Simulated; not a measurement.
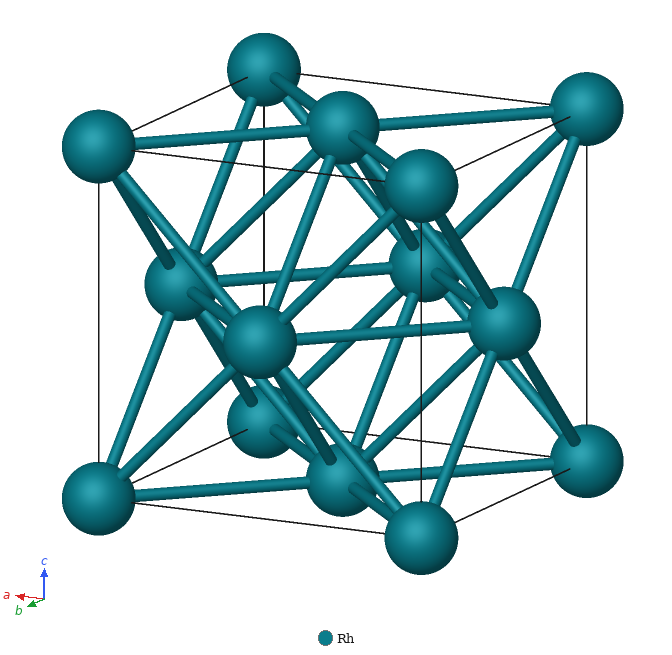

We look at a ball-and-stick model of the crystal from a general direction. The wireframe shows the conventional unit cell. Cell: a = 3.806 Å, b = 3.806 Å, c = 3.806 Å, α = 90.00°, β = 90.00°, γ = 90.00°.

What can be read from this drawing?

The element is rhodium. It is face-centred cubic, space group Fm-3m (No. 225). It adopts the structure known as face-centred cubic (Cu type). The cell holds four atoms. Each Rh has twelve Rh in a cuboctahedral arrangement at about 2.7 Å. The bonds build a three-dimensional framework.

Origin of the cell: a structure based on an entry of the Materials Project. Earlier steps of the study may have refined or changed the cell and positions. It was the input of a calculation with the program.

At this level of theory the cell isn't at rest (compressed, at 6 GPa), so its distances can differ from those at equilibrium, the more so the softer the solid.

Cost: a run of the PBE single point behind this needed 2.9 s of wall time on 8 threads of AMD EPYC (Zen 3), with a peak memory of 0.29 GiB. The host was shared with other jobs. The program was a development build.
